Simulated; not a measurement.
Single-point calculation, with input and output: EuGdMg$_{4}$Bi$_{4}$ (part 1 of 2)

- system: EuGdMg$_{4}$Bi$_{4}$ (20 atoms in the cell)
- method: DFT PBE, scalar-relativistic, plane waves, PAW, spin-polarised

The structure derives from an entry of the Crystallography Open Database. It belongs to a series of runs on one base structure; here: search for the state of the open shells. Figures and captions count atoms from 1; the log counts them from 0 in places.

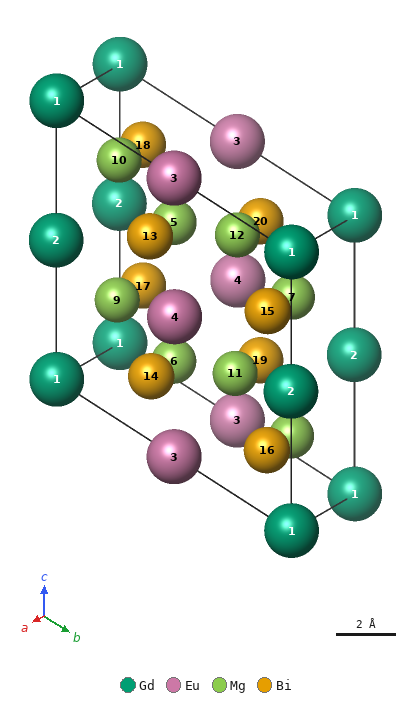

Fig. 1: The structure as given in the input (spheres-only view of the cell of the calculation, seen slightly off an axis; atoms are numbered from 1 in the order of the input). An atom can appear more than once, as a periodic image.

## Input
```yaml
crystal:
  lattice:
    - [0.0, 0.0, -7.629865575]
    - [4.8451649839, 8.392071923, 0.0]
    - [4.8451649838, -8.3920719231, 0.0]
  atoms:
    - { symbol: Gd, position: [0.0008017868, 0.0018546123, 0.0034313802], spin: 7.0 }
    - { symbol: Gd, position: [-0.0006396302, -0.0013179199, 0.5013375345], spin: 7.0 }
    - { symbol: Eu, position: [-0.0044508408, 0.5000404836, -0.0044275424], spin: 6.0 }
    - { symbol: Eu, position: [0.0005671356, 0.5035298316, 0.5004371398], spin: 6.0 }
    - { symbol: Mg, position: [0.3717955446, 0.3319995235, 0.6632145242] }
    - { symbol: Mg, position: [0.3730600158, 0.3309586869, 0.1646410527] }
    - { symbol: Mg, position: [0.3710107257, 0.8357301593, 0.6683340362] }
    - { symbol: Mg, position: [0.3747994834, 0.8330358731, 0.1692810739] }
    - { symbol: Mg, position: [0.6333443389, 0.1602747041, 0.326199275] }
    - { symbol: Mg, position: [0.6306118576, 0.1678924671, 0.8321232263] }
    - { symbol: Mg, position: [0.6285963524, 0.6613258993, 0.3338568042] }
    - { symbol: Mg, position: [0.6302029616, 0.6713189238, 0.8368515118] }
    - { symbol: Bi, position: [0.7540659797, 0.3321407844, 0.6637434169] }
    - { symbol: Bi, position: [0.7508321036, 0.3366605113, 0.1634142024] }
    - { symbol: Bi, position: [0.7499063576, 0.8327882752, 0.6665852717] }
    - { symbol: Bi, position: [0.7531153805, 0.8298714836, 0.1662124208] }
    - { symbol: Bi, position: [0.2492778147, 0.1666201618, 0.330713691] }
    - { symbol: Bi, position: [0.2491762498, 0.1661008728, 0.8358895417] }
    - { symbol: Bi, position: [0.2494845107, 0.6659744465, 0.3336789145] }
    - { symbol: Bi, position: [0.2470142866, 0.6663451507, 0.8326162471] }
basis:
  ecutwfc: 420
kpoints:
  mp_grid: { grid: [1, 1, 1], shift: [0.0, 0.0, 0.0] }
hamiltonian:
  xc: pbe
scf:
  occupations: { method: gaussian, width: 0.05 }
output:
  forces: true
  stress: true
  eigenvalues: true
  populations: true
  hubbard: { sites: [{ species: Eu, l: f }, { species: Gd, l: f }] }
magnetization:
  spin_polarized: true
```

Launched with:
```bash
dft run input.yaml --threads 8 --pin off --max-ram 14336MiB --backend cpu --events-out ev --progress --plain --runs-dir out
```

## The program's output
```
Warning: where an SCF of this run starts from atoms to list the orders of its open shells, Eu (sites 2, 3, from 0) starts with 6.32 μB on its 4f shell, in the place of the 6.00 μB that the deck gives it: an open f shell starts with all that it can hold by Hund's first rule. To start from spheres of the given moment, type scf.initial_density.shell_occupations: []
Gd: projections on atomic orbitals take those of the free atom [Kr 4d10] 4f7 5s2 5p6 5d1 6s2, of charge +0.00 (hamiltonian.pseudopotentials.projection_atoms); the dataset's partial waves leave at most 2.5e-4 of an orbital's norm unspanned inside its sphere
Eu: projections on atomic orbitals take those of the free atom [Kr 4d10] 4f7 5s2 5p6 5d0 6s2, of charge +0.00 (hamiltonian.pseudopotentials.projection_atoms); the dataset's partial waves leave at most 1.0e-3 of an orbital's norm unspanned inside its sphere
Engine: dft, x86_64-unknown-linux-gnu
Pseudopotentials: kind: paw
Pseudopotential: Gd, paw, valence charge 18, recommended cutoff 420 eV (normal), Gd.paw
Pseudopotential: Eu, paw, valence charge 17, recommended cutoff 420 eV (normal), Eu.paw
Pseudopotential: Mg, paw, valence charge 10, recommended cutoff 420 eV (normal), Mg.paw
Pseudopotential: Bi, paw, valence charge 15, recommended cutoff 420 eV (normal), Bi.paw
Functional definition: PBE
  parameter kappa = 0.804
  parameter beta = 0.06672455060314922
  exchange = pbe_x(kappa = kappa, mu = beta*pi^2/3)
  correlation = pbe_c(beta = beta)
Crystal: 20 atoms, lattice volume = 620.476 Å³
Basis set: ecut = 420 eV, 12121 PW (Γ), exchange–correlation on 108×144×144 points (8 copies of the dense FFT grid, shifted against one another)
Bands: 178, of which v1, the nominal top of the filled ones, is band 135 counted from 1 (134 counted from 0)
Symmetry: 1 space group operations
Space group: P1 (ITA 1), of the structure as read, at distance tolerance 8.5e-5 Å
Magnetic group: BNS 1.1 (UNI 1), of the structure as read, at distance tolerance 8.5e-5 Å
k-points: 1
Non-local potential: Gd, projectors of the file, l = 0: 3, l = 1: 2, l = 2: 2, l = 3: 3
Non-local potential: Eu, projectors of the file, l = 0: 3, l = 1: 2, l = 2: 2, l = 3: 3
Non-local potential: Mg, projectors of the file, l = 0: 3, l = 1: 2, l = 2: 1
Non-local potential: Bi, projectors of the file, l = 0: 2, l = 1: 2, l = 2: 2, l = 3: 2
PAW form: soft (Blöchl's): semilocal exchange-correlation on the pseudo side does not see the compensation charge
PAW one-centre angular grid: Gd, 590 points (default); XC on 64 Gauss nodes
PAW one-centre angular grid: Eu, 590 points (default); XC on 64 Gauss nodes
PAW one-centre angular grid: Mg, 110 points (default); XC on 64 Gauss nodes
PAW one-centre angular grid: Bi, 590 points (default); XC on 64 Gauss nodes
Initial density: superposition of atomic densities (chi_scale 0.1, normalization cell, long waves kept (reshape's long-wave potential 0.06 eV rms))
Starting moments: Σ|m| = 26 μB on 4 of 20 sites
Initial wavefunctions: pseudopotential atomic-orbital guess
Functional: x = pbe(κ = 0.804, μ = 0.2195149727645171), c = pbe(β = 0.06672455060314922)
SCF iter   1: F=—  HF=-150770.413609 eV  |F-HF|=—  |Δ(HF+E_count)|=         —  Δρ=3.51e-2 (↑3.51e-2 ↓2.32e-2)  dr2=6.16e1  dr2_m=1.38e0  M=26.025 μB ∫|m|=29.230 μB  β_m=0.30  ethr=3.10e-3  ⟨swp⟩=6.0  Hψ=1241  notcnv=0  defer=2
Mixer restart at iter 1: flushing history
preconditioner: auto → Resta (q_TF=auto, 2.375 Å⁻¹)  ε∞=7.2  [insulator: Δε(μ)=0.098 eV  Ē_g=5.800 eV  σ=0.050 eV  W_gap=0.83  n_scr=136 (ndim 8)  ℏωp=14.5 eV  f_vac=0.009  D(μ)=11.53/eV (n_scr^D=70)  ε∞_Penn≈7.2]
spin=Collinear: Resta preconditioning applied to the charge; magnetization (m = ρ↑ − ρ↓) channel mixes plain (no charge-response kernel on spin).
SCF iter   2: F=—  HF=-150765.854313 eV  |F-HF|=—  |Δ(HF+E_count)|=    4.56e0  Δρ=1.78e-2 (↑1.78e-2 ↓1.10e-2)  dr2=6.73e0  dr2_m=5.61e-1  M=29.599 μB ∫|m|=29.986 μB  β_m=0.36  ethr=3.10e-3  ⟨swp⟩=4.5  Hψ=766  notcnv=0  defer=43
preconditioner: auto → Kerker (q_TF=auto, 2.375 Å⁻¹)  [metal: Δε(μ)=0.024 eV  Ē_g=6.021 eV  σ=0.050 eV  W_gap=0.27  n_scr=136 (ndim 8)  ℏωp=14.5 eV  f_vac=0.010  D(μ)=43.32/eV (n_scr^D=476)]
spin=Collinear: Kerker preconditioning applied to the charge; magnetization (m = ρ↑ − ρ↓) channel mixes plain (no charge-response kernel on spin).
SCF iter   3: F=—  HF=-150766.091768 eV  |F-HF|=—  |Δ(HF+E_count)|=   2.37e-1  Δρ=9.90e-3 (↑9.90e-3 ↓6.91e-3)  dr2=2.19e0  dr2_m=1.72e-1  M=29.756 μB ∫|m|=30.199 μB  β_m=0.49  ethr=2.49e-3  ⟨swp⟩=4.0  Hψ=499  notcnv=0  defer=48
SCF iter   4: F=—  HF=-150766.549382 eV  |F-HF|=—  |Δ(HF+E_count)|=   4.58e-1  Δρ=4.79e-3 (↑4.79e-3 ↓4.68e-3)  dr2=7.49e-1  dr2_m=4.31e-2  M=29.999 μB ∫|m|=30.599 μB  β_m=0.60  ethr=8.12e-4  ⟨swp⟩=3.5  Hψ=616  notcnv=0  defer=48
SCF iter   5: F=—  HF=-150766.908512 eV  |F-HF|=—  |Δ(HF+E_count)|=   3.59e-1  Δρ=4.15e-3 (↑2.08e-3 ↓4.15e-3)  dr2=4.43e-1  dr2_m=2.14e-2  M=30.000 μB ∫|m|=30.851 μB  β_m=0.68  ethr=2.77e-4  ⟨swp⟩=6.0  Hψ=663  notcnv=0  defer=49
SCF iter   6: F=—  HF=-150766.913244 eV  |F-HF|=—  |Δ(HF+E_count)|=   4.73e-3  Δρ=1.28e-3 (↑9.40e-4 ↓1.28e-3)  dr2=2.92e-2  dr2_m=4.26e-3  M=30.000 μB ∫|m|=31.022 μB  β_m=0.82  ethr=1.64e-4  ⟨swp⟩=3.0  Hψ=706  notcnv=0  defer=50
SCF iter   7: F=—  HF=-150766.916330 eV  |F-HF|=—  |Δ(HF+E_count)|=   3.09e-3  Δρ=1.03e-3 (↑1.03e-3 ↓3.72e-4)  dr2=2.01e-2  dr2_m=1.61e-3  M=30.000 μB ∫|m|=31.070 μB  β_m=0.77  ethr=1.08e-5  ⟨swp⟩=2.5  Hψ=651  notcnv=0  defer=50
SCF iter   8: F=—  HF=-150766.919386 eV  |F-HF|=—  |Δ(HF+E_count)|=   3.06e-3  Δρ=3.81e-4 (↑3.81e-4 ↓2.15e-4)  dr2=5.68e-3  dr2_m=1.94e-4  M=30.000 μB ∫|m|=31.046 μB  β_m=0.88  ethr=7.45e-6  ⟨swp⟩=2.0  Hψ=608  notcnv=0  defer=50
SCF iter   9: F=—  HF=-150766.920618 eV  |F-HF|=—  |Δ(HF+E_count)|=   1.23e-3  Δρ=1.96e-4 (↑1.96e-4 ↓1.04e-4)  dr2=1.37e-3  dr2_m=4.63e-5  M=30.000 μB ∫|m|=31.044 μB  β_m=0.92  ethr=2.10e-6  ⟨swp⟩=2.0  Hψ=584  notcnv=0  defer=50
SCF iter  10: F=—  HF=-150766.920781 eV  |F-HF|=—  |Δ(HF+E_count)|=   1.63e-4  Δρ=2.04e-4 (↑2.04e-4 ↓7.46e-5)  dr2=4.55e-4  dr2_m=5.43e-5  M=30.000 μB ∫|m|=31.048 μB  β_m=0.75  ethr=5.07e-7  ⟨swp⟩=2.0  Hψ=603  notcnv=0  defer=50
SCF iter  11: F=—  HF=-150766.920725 eV  |F-HF|=—  |Δ(HF+E_count)|=   5.63e-5  Δρ=4.02e-5 (↑4.00e-5 ↓4.02e-5)  dr2=8.11e-5  dr2_m=2.63e-6  M=30.000 μB ∫|m|=31.052 μB  β_m=0.83  ethr=1.68e-7  ⟨swp⟩=2.0  Hψ=588  notcnv=0  defer=50
SCF iter  12: F=—  HF=-150766.915451 eV  |F-HF|=—  |Δ(HF+E_count)|=   5.27e-3  Δρ=3.16e-5 (↑3.16e-5 ↓1.80e-5)  dr2=1.73e-5  dr2_m=1.26e-6  M=30.000 μB ∫|m|=31.053 μB  β_m=0.82  ethr=3.00e-8  ⟨swp⟩=2.0  Hψ=587  notcnv=0  defer=50
SCF iter  13: F=—  HF=-150766.915458 eV  |F-HF|=—  |Δ(HF+E_count)|=   6.91e-6  Δρ=2.48e-5 (↑2.48e-5 ↓8.32e-6)  dr2=1.37e-5  dr2_m=8.30e-7  M=30.000 μB ∫|m|=31.053 μB  β_m=0.79  ethr=6.40e-9  ⟨swp⟩=2.0  Hψ=560  notcnv=0  defer=50
SCF iter  14: F=—  HF=-150766.915460 eV  |F-HF|=—  |Δ(HF+E_count)|=   1.96e-6  Δρ=1.72e-5 (↑1.72e-5 ↓5.35e-6)  dr2=1.05e-5  dr2_m=3.49e-7  M=30.000 μB ∫|m|=31.053 μB  β_m=0.90  ethr=5.08e-9  ⟨swp⟩=2.0  Hψ=460  notcnv=0  defer=50
SCF iter  15: F=—  HF=-150766.915461 eV  |F-HF|=—  |Δ(HF+E_count)|=   9.84e-7  Δρ=1.38e-5 (↑1.38e-5 ↓5.15e-6)  dr2=6.45e-6  dr2_m=1.83e-7  M=30.000 μB ∫|m|=31.053 μB  β_m=0.95  ethr=3.89e-9  ⟨swp⟩=2.0  Hψ=449  notcnv=0  defer=50
SCF iter  16: F=—  HF=-150818.012781 eV  |F-HF|=—  |Δ(HF+E_count)|=         —  Δρ=3.47e-1 (↑3.47e-1 ↓3.30e-1)  dr2=1.93e0  dr2_m=6.52e2  M=2.000 μB ∫|m|=28.423 μB  β_m=1.00  ethr=2.39e-9  ⟨swp⟩=2.0  Hψ=587  notcnv=0  defer=50
Mixer restart at iter 16: flushing history
SCF iter  17: F=—  HF=-150768.912135 eV  |F-HF|=—  |Δ(HF+E_count)|=    4.91e1  Δρ=4.06e-2 (↑6.17e-3 ↓4.06e-2)  dr2=6.17e0  dr2_m=3.01e0  M=2.300 μB ∫|m|=30.081 μB  β_m=0.95  ethr=1.85e-5  ⟨swp⟩=6.0  Hψ=1188  notcnv=0  defer=47
SCF iter  18: F=—  HF=-150694.570177 eV  |F-HF|=—  |Δ(HF+E_count)|=    7.43e1  Δρ=9.16e-2 (↑5.14e-3 ↓9.16e-2)  dr2=6.50e1  dr2_m=1.17e1  M=5.568 μB ∫|m|=27.341 μB  β_m=0.54  ethr=1.85e-5  ⟨swp⟩=5.5  Hψ=1176  notcnv=0  defer=53  recentre
SCF iter  19: F=—  HF=-150765.730096 eV  |F-HF|=—  |Δ(HF+E_count)|=    7.12e1  Δρ=9.97e-3 (↑3.43e-3 ↓9.97e-3)  dr2=2.56e-1  dr2_m=2.36e-1  M=3.760 μB ∫|m|=30.180 μB  β_m=0.55  ethr=1.85e-5  ⟨swp⟩=7.0  Hψ=1237  notcnv=0  defer=53
SCF iter  20: F=—  HF=-150765.966856 eV  |F-HF|=—  |Δ(HF+E_count)|=   2.37e-1  Δρ=6.61e-3 (↑1.75e-3 ↓6.61e-3)  dr2=1.61e-1  dr2_m=9.14e-2  M=3.924 μB ∫|m|=30.394 μB  β_m=0.78  ethr=1.85e-5  ⟨swp⟩=3.5  Hψ=640  notcnv=0  defer=53
SCF iter  21: F=—  HF=-150766.259058 eV  |F-HF|=—  |Δ(HF+E_count)|=   2.92e-1  Δρ=5.66e-3 (↑4.48e-4 ↓5.66e-3)  dr2=2.32e-1  dr2_m=4.78e-2  M=3.909 μB ∫|m|=30.577 μB  β_m=0.73  ethr=1.85e-5  ⟨swp⟩=2.5  Hψ=599  notcnv=0  defer=53
SCF iter  22: F=—  HF=-150766.398160 eV  |F-HF|=—  |Δ(HF+E_count)|=   1.39e-1  Δρ=3.67e-3 (↑2.33e-4 ↓3.67e-3)  dr2=1.34e-1  dr2_m=1.88e-2  M=3.850 μB ∫|m|=30.612 μB  β_m=0.87  ethr=1.85e-5  ⟨swp⟩=3.0  Hψ=634  notcnv=0  defer=53
SCF iter  23: F=—  HF=-150766.549099 eV  |F-HF|=—  |Δ(HF+E_count)|=   1.51e-1  Δρ=2.73e-3 (↑2.17e-4 ↓2.73e-3)  dr2=7.23e-2  dr2_m=1.10e-2  M=3.616 μB ∫|m|=30.568 μB  β_m=0.90  ethr=1.85e-5  ⟨swp⟩=2.5  Hψ=592  notcnv=0  defer=53
SCF iter  24: F=—  HF=-150766.602114 eV  |F-HF|=—  |Δ(HF+E_count)|=   5.30e-2  Δρ=2.11e-3 (↑1.91e-4 ↓2.11e-3)  dr2=4.40e-2  dr2_m=6.37e-3  M=3.482 μB ∫|m|=30.516 μB  β_m=0.73  ethr=1.85e-5  ⟨swp⟩=2.0  Hψ=596  notcnv=0  defer=53
SCF iter  25: F=—  HF=-150766.683708 eV  |F-HF|=—  |Δ(HF+E_count)|=   8.16e-2  Δρ=1.08e-3 (↑2.19e-4 ↓1.08e-3)  dr2=1.23e-2  dr2_m=1.75e-3  M=3.112 μB ∫|m|=30.362 μB  β_m=0.79  ethr=1.63e-5  ⟨swp⟩=2.5  Hψ=592  notcnv=0  defer=53
SCF iter  26: F=—  HF=-150766.707838 eV  |F-HF|=—  |Δ(HF+E_count)|=         —  Δρ=2.83e-4 (↑1.87e-4 ↓2.83e-4)  dr2=2.09e-3  dr2_m=7.96e-5  M=2.699 μB ∫|m|=30.167 μB  ethr=4.56e-6  ⟨swp⟩=3.0  Hψ=665  notcnv=0  defer=50
Mixer restart at iter 26: flushing history
SCF iter  27: F=—  HF=-150766.915461 eV  |F-HF|=—  |Δ(HF+E_count)|=         —  Δρ=1.64e-5 (↑1.01e-5 ↓1.64e-5)  dr2=4.75e-6  dr2_m=2.77e-7  M=30.000 μB ∫|m|=31.053 μB  β_m=0.98  ethr=2.39e-9  ⟨swp⟩=3.0  Hψ=896  notcnv=0  defer=50
SCF iter  28: F=—  HF=-150766.915462 eV  |F-HF|=—  |Δ(HF+E_count)|=   1.78e-6  Δρ=2.19e-5 (↑2.19e-5 ↓1.58e-5)  dr2=8.62e-6  dr2_m=3.56e-7  M=30.000 μB ∫|m|=31.052 μB  β_m=0.68  ethr=1.76e-9  ⟨swp⟩=2.5  Hψ=654  notcnv=0  defer=50  recentre
SCF iter  29: F=—  HF=-150766.915460 eV  |F-HF|=—  |Δ(HF+E_count)|=   2.90e-6  Δρ=5.13e-6 (↑5.13e-6 ↓4.53e-6)  dr2=6.70e-7  dr2_m=6.19e-8  M=30.000 μB ∫|m|=31.052 μB  β_m=0.69  ethr=1.76e-9  ⟨swp⟩=2.5  Hψ=595  notcnv=0  defer=50
SCF iter  30: F=—  HF=-150766.915460 eV  |F-HF|=—  |Δ(HF+E_count)|=   2.65e-7  Δρ=3.27e-6 (↑3.27e-6 ↓3.19e-6)  dr2=4.36e-7  dr2_m=2.61e-8  M=30.000 μB ∫|m|=31.052 μB  β_m=0.84  ethr=2.48e-10  ⟨swp⟩=2.0  Hψ=443  notcnv=0  defer=50
SCF iter  31: F=—  HF=-150766.915460 eV  |F-HF|=—  |Δ(HF+E_count)|=   1.72e-7  Δρ=4.62e-6 (↑4.62e-6 ↓2.67e-6)  dr2=4.54e-7  dr2_m=3.34e-8  M=30.000 μB ∫|m|=31.052 μB  β_m=0.74  ethr=1.61e-10  ⟨swp⟩=2.0  Hψ=507  notcnv=0  defer=50
SCF iter  32: F=—  HF=-150766.915460 eV  |F-HF|=—  |Δ(HF+E_count)|=   8.25e-8  Δρ=1.61e-6 (↑1.28e-6 ↓1.61e-6)  dr2=1.70e-7  dr2_m=2.72e-9  M=30.000 μB ∫|m|=31.052 μB  β_m=0.87  ethr=1.61e-10  ⟨swp⟩=2.0  Hψ=557  notcnv=0  defer=50
SCF iter  33: F=—  HF=-150766.915460 eV  |F-HF|=—  |Δ(HF+E_count)|=   1.08e-9  Δρ=7.79e-7 (↑7.79e-7 ↓3.59e-7)  dr2=1.28e-8  dr2_m=1.22e-9  M=30.000 μB ∫|m|=31.052 μB  β_m=0.94  ethr=6.29e-11  ⟨swp⟩=2.0  Hψ=587  notcnv=0  defer=50
SCF iter  34: F=-150766.915460 eV  HF=-150766.915460 eV  |F-HF|=7.20e-8  |Δ(HF+E_count)|=   1.22e-8  Δρ=2.44e-6 (↑9.89e-7 ↓2.44e-6)  dr2=7.46e-8  dr2_m=9.46e-9  M=30.000 μB ∫|m|=31.052 μB  ethr=4.74e-12  ⟨swp⟩=11.5  Hψ=1988  notcnv=0
SCF 1 converged in 34 iterations: F = -150766.915460 eV  dr2 = 7.46e-8
  greatest PAW one-centre occupation: 1.000 electrons in one spin orbital (limit 2), on the Mg atom at site 10 (counted from 0), in its partial waves of l = 0
SCF converged after 34 iterations
Magnetization: 30.0000 μB (150.0000 up, 120.0000 down)
Absolute magnetization: 31.0601 μB (∫|ρ↑−ρ↓|, with the PAW one-centre terms)
Spin contamination: 0.6508 ħ² per cell (⟨S²⟩ above its minimum at these occupations)
Per-site moments (μB) at R_I (Å): [(7.054553652045284, 1.3766631514897547), (7.058022832430205, 1.3888207594019724), (6.860489905961449, 1.373460082960771), (6.8662075291270055, 1.3829457505279557), (0.051795246615029586, 1.2031287075124606), (0.049993586104855034, 1.1892450124048437), (0.02975256338038649, 1.1925496316039972), (0.022172577215249827, 1.190746232050126), (0.03698080106796239, 1.20446409140394), (0.02788714856483691, 1.2006603983862105), (0.05483060567207442, 1.1883670567915579), (0.054816719100720036, 1.2042466654281612), (-0.03862902625629512, 1.2031287075124606), (-0.03637439771455373, 1.1883670567915579), (-0.021090168292044208, 1.1925496316039972), (-0.02045589705355031, 1.190746232050126), (-0.026875498505572634, 1.2083258096037575), (-0.021208206188318302, 1.2006603983862105), (-0.038755757705316474, 1.1933365343258315), (-0.04061654396015625, 1.2061603554244646)]
Free energy (F): -150766.915460 eV
```

The PBE single point behind this (20 atoms in its input) took 4.8 s (wall time) on 8 threads of AMD EPYC 9R45 (Zen 5), with a peak memory of 1.2 GiB. The host was shared, so the time is rough. The program was a development build.
